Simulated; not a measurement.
# NaLiZrWO$_{6}$: what the electrons do

Space group F-43m; not relaxed (largest force 0.3 eV/Å); the calculation finds a residual pressure of about −4 GPa at this fixed cell. The cell comes from a database of computed structures, not from a measurement.

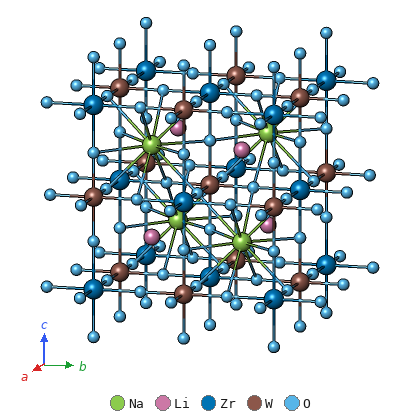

The conventional cell.

```
CELL_PARAMETERS angstrom
8.06899 0.00000 0.00000
0.00000 0.00000 -8.06899
0.00000 8.06899 0.00000
ATOMIC_POSITIONS crystal
Na 0.75000 0.75000 0.25000
Na 0.25000 0.75000 0.75000
Na 0.25000 0.25000 0.25000
Na 0.75000 0.25000 0.75000
Li 0.25000 0.75000 0.25000
Li 0.75000 0.75000 0.75000
Li 0.75000 0.25000 0.25000
Li 0.25000 0.25000 0.75000
Zr 0.50000 0.50000 0.00000
Zr 0.00000 0.50000 0.50000
Zr 0.00000 0.00000 0.00000
Zr 0.50000 0.00000 0.50000
W 0.00000 0.50000 0.00000
W 0.50000 0.50000 0.50000
W 0.50000 0.00000 0.00000
W 0.00000 0.00000 0.50000
O 0.75948 0.50000 0.00000
O 0.25948 0.50000 0.50000
O 0.25948 0.00000 0.00000
O 0.75948 0.00000 0.50000
O 0.24052 0.50000 0.00000
O 0.74052 0.50000 0.50000
O 0.74052 0.00000 0.00000
O 0.24052 0.00000 0.50000
O 0.50000 0.75948 0.00000
O 0.00000 0.75948 0.50000
O 0.00000 0.25948 0.00000
O 0.50000 0.25948 0.50000
O 0.00000 0.74052 0.00000
O 0.50000 0.74052 0.50000
O 0.50000 0.24052 0.00000
O 0.00000 0.24052 0.50000
O 0.50000 0.50000 0.25948
O 0.00000 0.50000 0.75948
O 0.00000 0.00000 0.25948
O 0.50000 0.00000 0.75948
O 0.00000 0.50000 0.24052
O 0.50000 0.50000 0.74052
O 0.50000 0.00000 0.24052
O 0.00000 0.00000 0.74052
```

Method: DFT PBE, scalar-relativistic, plane waves, PAW.

Core electrons are frozen (PAW), so the maps are meaningful between the atoms, not at the nuclei.

## 1. Bonding charge

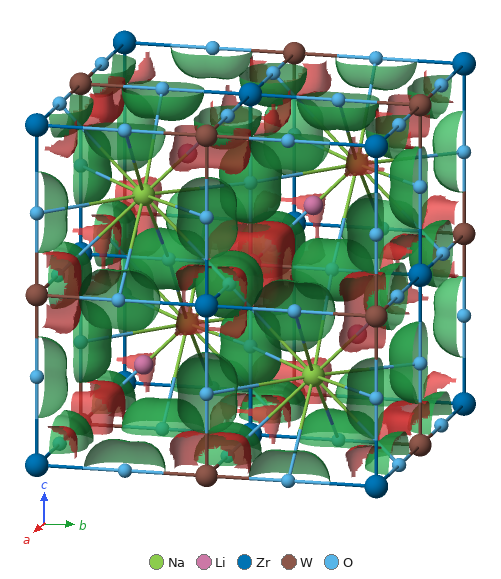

Deformation density (self-consistent density less superposed neutral spherical atoms): green surfaces at +0.08 and red ones at −0.08 e/Å³, in the conventional cell seen slightly off an axis (the regions close to the nuclei are left out). Cores are masked to 1.0 Å (Na), 0.8 Å (Li), 1.0 Å (Zr), 1.0 Å (W) and 0.6 Å (O).

> What does the deformation density say about the bonding?

O–W (1.94 Å): Δρ is +0.06 e/Å³ at the midpoint (inside or at the edge of a masked core, so read it with care).
- O–Zr (2.09 Å): Δρ is +0.05 e/Å³ at the midpoint (close to a masked core, so read it with care).
- Na–O (2.85 Å): Δρ is −0.014 e/Å³ at the midpoint, so little or no bond charge builds up halfway.
- Na–Zr (3.49 Å): Δρ is −0.04 e/Å³ at the midpoint.
- Over the whole cell, outside the masked cores, the largest gain, 0.29 e/Å³, lies 0.7 Å from an oxygen nucleus and 1.3 Å from a tungsten one, and the largest loss lies at the edge of the masked core of W.
- The rearranged charge, half the integral of |Δρ|, is about 0.28 e an atom.
- Bader charges: Na +0.90, Li +0.94, Zr +2.60, W +3.04 and O −1.25 e.

## 2. Taking out a sublattice

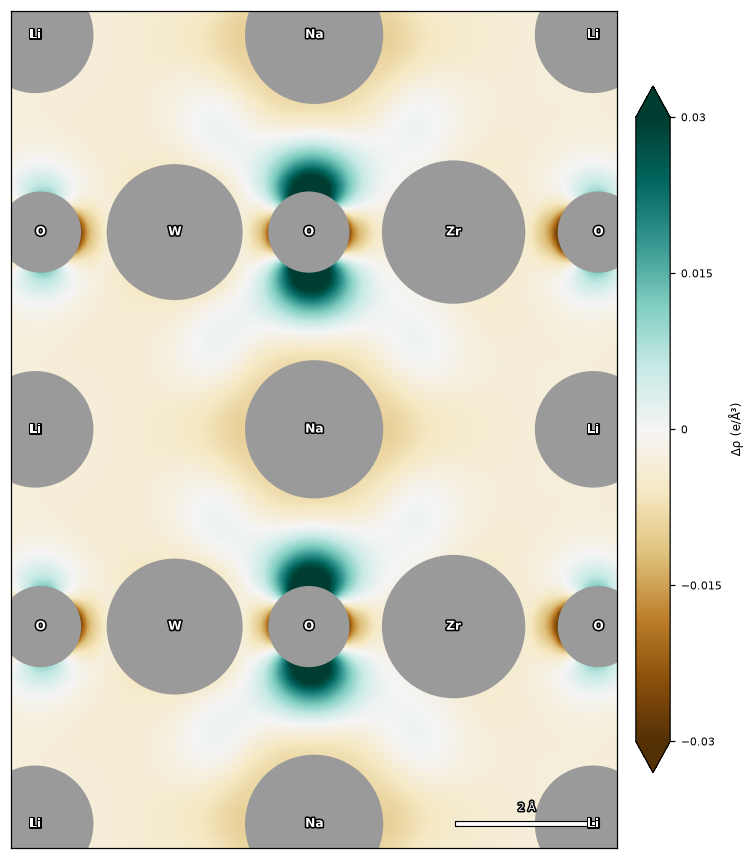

Density of the crystal less the densities of its Na sublattice and of the rest (Li, Zr, W and O), each computed alone with the atoms in place (the rest with spin, the Na sublattice without): a map on the (110) plane of the conventional cell, with grey discs over the atomic cores. Cores are masked to 1.0 Å (Na), 0.8 Å (Li), 1.0 Å (Zr), 1.0 Å (W) and 0.6 Å (O).

> Which way does charge flow, and where does it go?

Over the whole cell, outside the masked cores, the largest gain lies at the edge of the masked core of O, and the largest loss lies at the edge of the masked core of O. About 0.3 e is rearranged for each Na atom. By Bader's partition Na carries +0.90 e, so it gives electrons to the rest.

> What is E(crystal) − E(Na sublattice) − E(rest) for each Na atom?

E(crystal) − E(Na sublattice) − E(rest) is −4.8 eV for each Na atom (negative: bound). The references are the frozen sublattices, not the elements, so this isn't a formation energy. A moment in a sublattice run without spin would make it less negative.

## 3. Change of volume

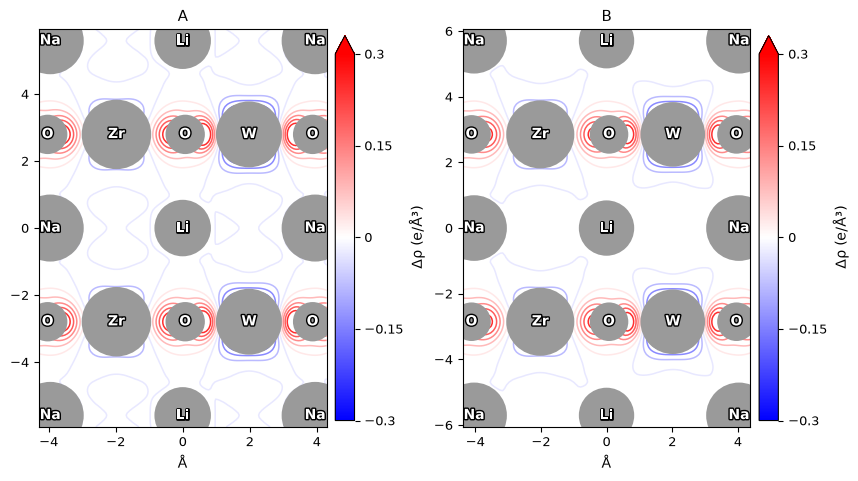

NaLiZrWO$_{6}$: deformation density on the (110) plane of the conventional cell at two volumes, with the same fractional coordinates and one colour scale. Grey discs cover the cores. Panel A has 94 % of the volume of panel B.

> What changes between the database cell and the scaled one?

From B to A, Na–O goes from 2.85 to 2.80 Å, and Δρ at its midpoint from −0.014 to −0.016 e/Å³. The pressure is −4.1 GPa in B and 7.4 GPa in A. Bader charges in B: Na +0.90, Li +0.94, Zr +2.60, W +3.04 and O −1.25 e; in A: Na +0.90, Li +0.94, Zr +2.60, W +3.09 and O −1.25 e. The rearranged charge is 0.28 e an atom in B and 0.28 e in A.

## 4. Putting it together

The two pressures give a mean stiffness −ΔP/Δln V of about 186 GPa over this range, with the atoms held at their fractional positions.

Run times: 74 s (base cell), 86 s (the rest), 2.9 s (sublattice Na) and 73 s (scaled cell), on 2 threads of Arm Neoverse N1, with other jobs on the host.
